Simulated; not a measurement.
SrAs₂O₆. A set of calculations on one system.

Space group P-31m; not relaxed (largest force 0.3 eV/Å). The cell comes from a database of computed structures, not from a measurement.

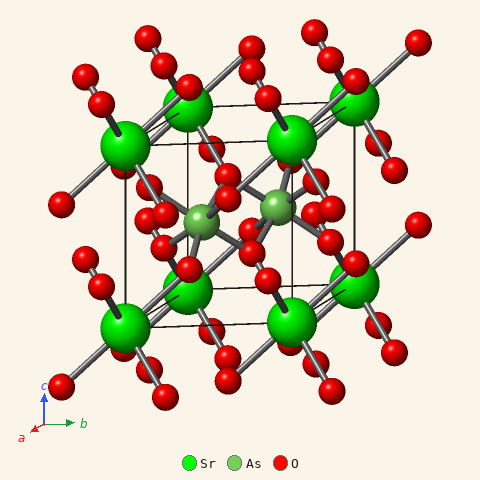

The conventional cell.

The calculation's input:

```
crystal:
  lattice:
    - [4.8785042918, 0.0, 0.0]
    - [-2.4392521459, 4.2249086492, 0.0]
    - [0.0, 0.0, 5.45107397]
  atoms:
    - { symbol: Sr, position: [0.0, 0.0, 0.0] }
    - { symbol: As, position: [0.33333333, 0.66666667, 0.5] }
    - { symbol: As, position: [0.66666667, 0.33333333, 0.5] }
    - { symbol: O, position: [0.0, 0.61644588, 0.69059964] }
    - { symbol: O, position: [0.0, 0.38355412, 0.30940036] }
    - { symbol: O, position: [0.38355412, 0.38355412, 0.69059964] }
    - { symbol: O, position: [0.61644588, 0.61644588, 0.30940036] }
    - { symbol: O, position: [0.38355412, 0.0, 0.30940036] }
    - { symbol: O, position: [0.61644588, 0.0, 0.69059964] }
basis:
  ecutwfc: 420
  fft_grid_basis: typed
kpoints:
  mp_grid: { grid: [6, 6, 6] }
hamiltonian:
  xc: pbesol
scf:
  occupations: { method: gaussian, width: 0.05 }
output:
  forces: true
  stress: true
  eigenvalues: true
  bader: true
  write_density: true
  volumetric_format: npy
  elf: true
```

Launched as:

```sh
dft run input.yaml --threads 2 --pin off --max-ram 4096MiB --backend cpu --events-out ev --progress --plain --runs-dir out
```

The picture shows the conventional cell (a = 4.88 Å, b = 4.88 Å, c = 5.45 Å, α = 90.00°, β = 90.00°, γ = 120.00°).

The calculation used DFT PBEsol, scalar-relativistic, plane waves, PAW.

Core electrons are frozen (PAW), so the maps are meaningful between the atoms, not at the nuclei.

### 1. Bonding charge

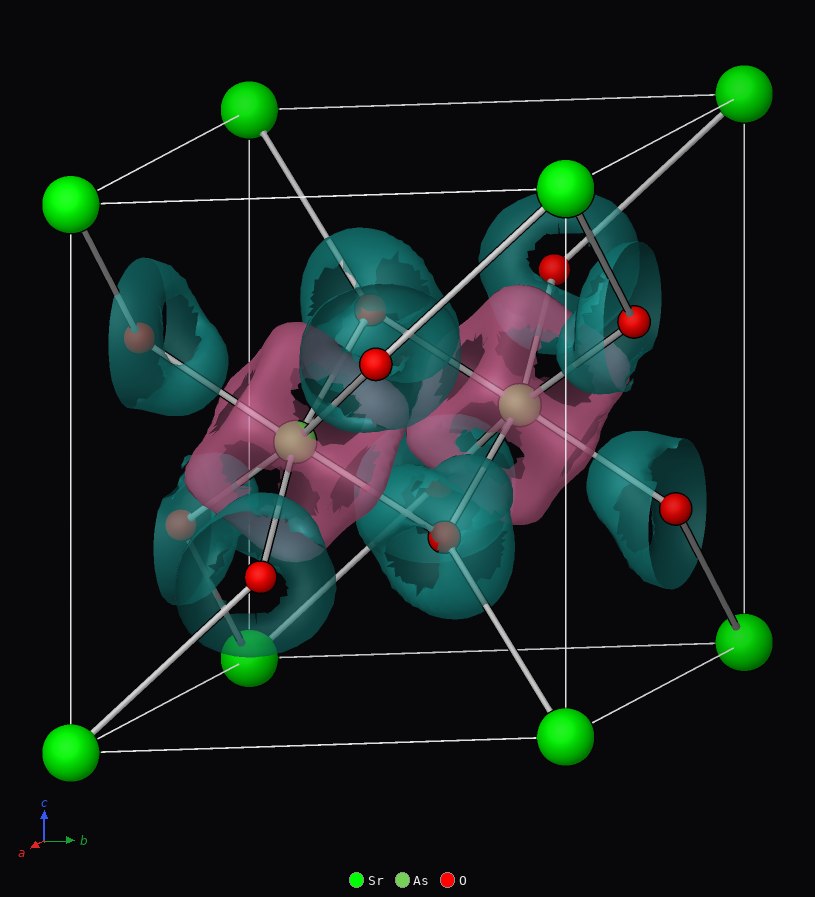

*Density of the crystal less the sum of free-atom densities: teal surfaces at +0.1 and pink ones at −0.1 e/Å³, in the conventional cell seen slightly off an axis (the regions close to the nuclei are left out). Cores are masked to 1.0 Å (Sr), 0.8 Å (As) and 0.6 Å (O).*

> Read the map: where is density gained and where lost?

As–O (1.84 Å): Δρ is +0.12 e/Å³ at the midpoint, with a peak of 0.27 e/Å³ 0.7 Å from O: bond charge of a polar bond.
- O–Sr (2.52 Å): Δρ is +0.02 e/Å³ at the midpoint (close to a masked core, so read it with care).
- As–As (2.82 Å): Δρ is −0.05 e/Å³ at the midpoint.
- Over the whole cell, outside the masked cores, the largest gain lies at the edge of the masked core of O, and the largest loss lies at the edge of the masked core of As.
- In all about 0.28 e an atom is rearranged against the free atoms.
- Bader charges: Sr +1.68, As +2.72 and O −1.19 e.

### 2. Change of volume

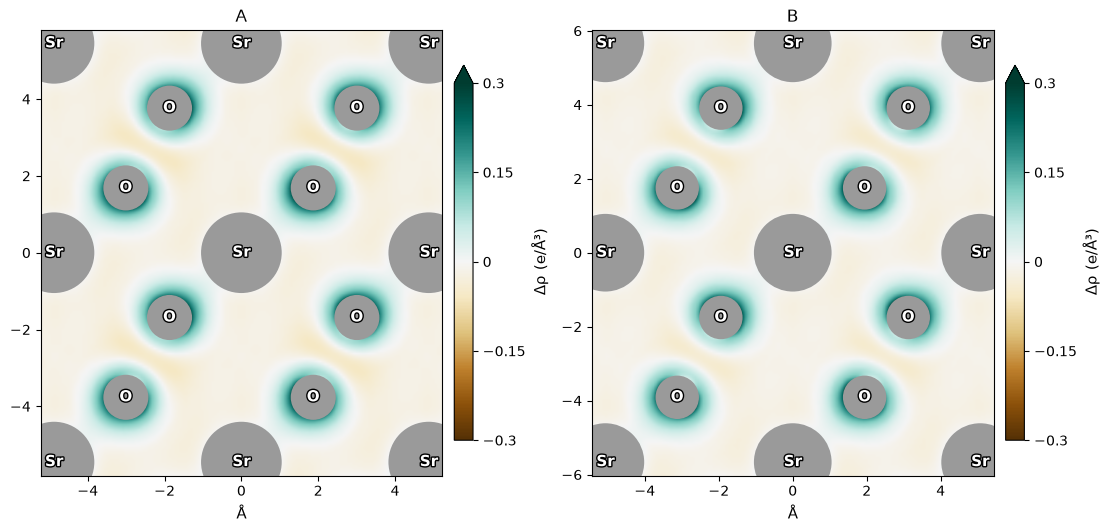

SrAs₂O₆: deformation density on the (010) plane of the conventional cell at two volumes, with the same fractional coordinates and one colour scale. Grey discs cover the cores.

> Which panel is the larger cell, by how much, and what changes?

B is the larger cell: B has 112 % of the volume of A.
The pressure is 1 GPa in A and −13 GPa in B.
Bader charges in A: Sr +1.68, As +2.72 and O −1.19 e; in B: Sr +1.70, As +2.52 and O −1.12 e.
The rearranged charge is 0.28 e an atom in A and 0.28 e in B.
The scaled cell isn't relaxed: forces reach 0.8 eV/Å.

### 3. Taking out a sublattice

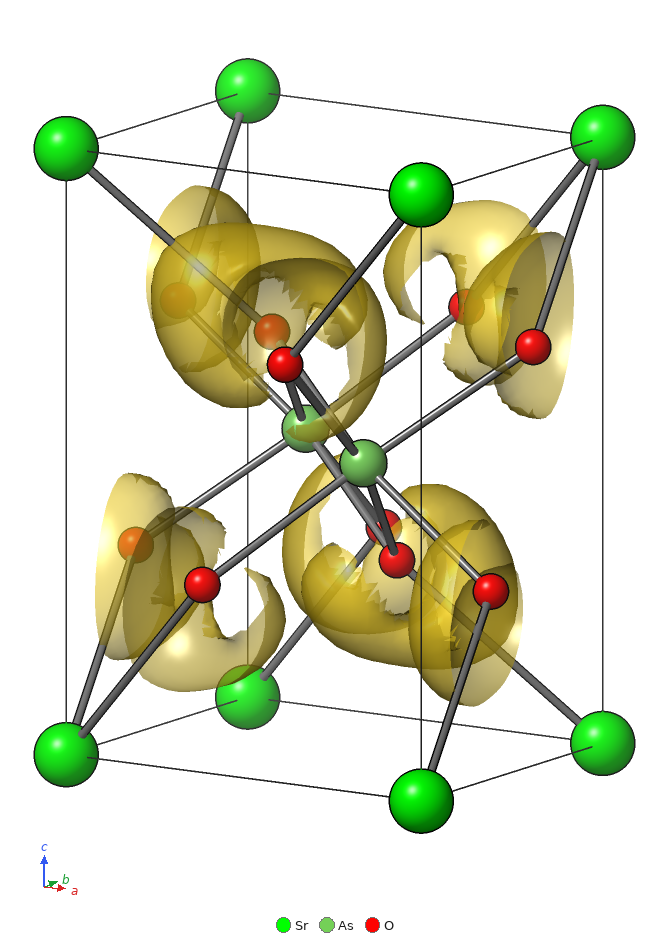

Density of the crystal less the densities of its Sr sublattice and of the rest (As and O), each computed alone with the atoms in place (the rest with spin, the Sr sublattice without): yellow surfaces at +0.03, none at −0.03 e/Å³, in the conventional cell seen slightly off an axis (the regions close to the nuclei are left out). Cores are masked to 1.0 Å (Sr), 0.8 Å (As) and 0.6 Å (O).

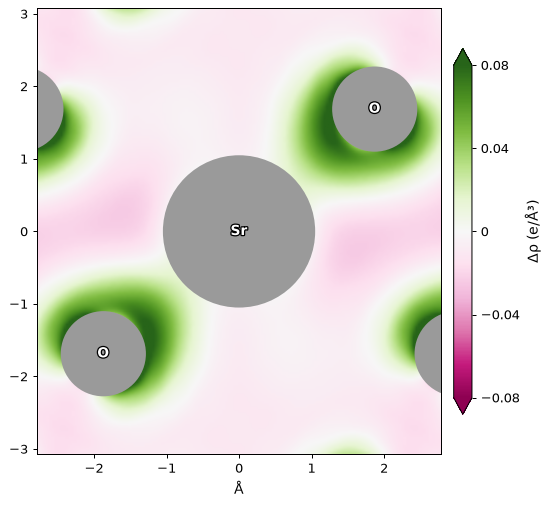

The same field as a map on the (100) plane of the conventional cell, with grey discs over the atomic cores.

> What does the difference density show?

Over the whole cell, outside the masked cores, the largest gain lies at the edge of the masked core of O, and the largest loss, 0.03 e/Å³, lies 1.8 Å from a strontium nucleus and 1.9 Å from an oxygen one.
About 0.8 e is rearranged for each Sr atom.
By Bader's partition Sr carries +1.68 e, so it gives electrons to the rest.

> What is E(crystal) − E(Sr sublattice) − E(rest) for each Sr atom?

E(crystal) − E(Sr sublattice) − E(rest) is −12.5 eV for each Sr atom (negative: bound). The references are the frozen sublattices, not the elements, so this isn't a formation energy. A moment in a sublattice run without spin would make it less negative.

### 4. Moving an atom

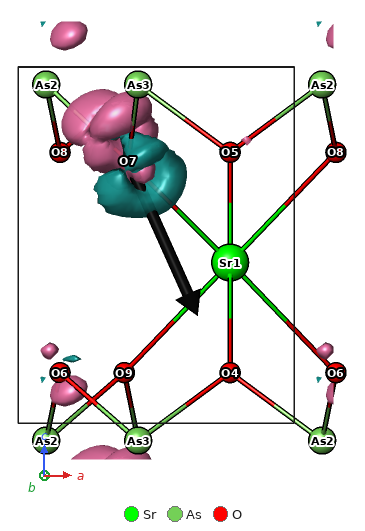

O7 was moved by 0.15 Å roughly along [1 0 −2] in the axes of the cell drawn (arrow, not to scale). Change of the density less the rigid motion of the neutral atom's own density: teal surfaces at +0.03 and pink ones at −0.03 e/Å³, in the cell of the calculation (origin moved) seen along the b axis.

Not relaxed before the move (largest force 0.3 eV/Å).

> Describe the electronic response.

About 0.18 e is rearranged in the cell. Outside the cores the largest gain lies at the edge of the masked core of O, and the largest loss, 0.09 e/Å³, lies 0.9 Å from an oxygen nucleus and 1.1 Å from an arsenic one.

> How much does the computed force on the atom change?

The force on it changes by 2.85 eV/Å along the move, against it: a stiffness of about 19 eV/Å² for this sublattice shift.

### 5. Putting it together

The two pressures give a mean stiffness −ΔP/Δln V of about 128 GPa over this range, with the atoms held at their fractional positions.

Run times: 38 s (base cell), 37 s (scaled cell), 50 s (the rest), 2.1 s (sublattice Sr) and 67 s (moved atom), on 2 threads of Arm Neoverse V1, with other jobs on the host.
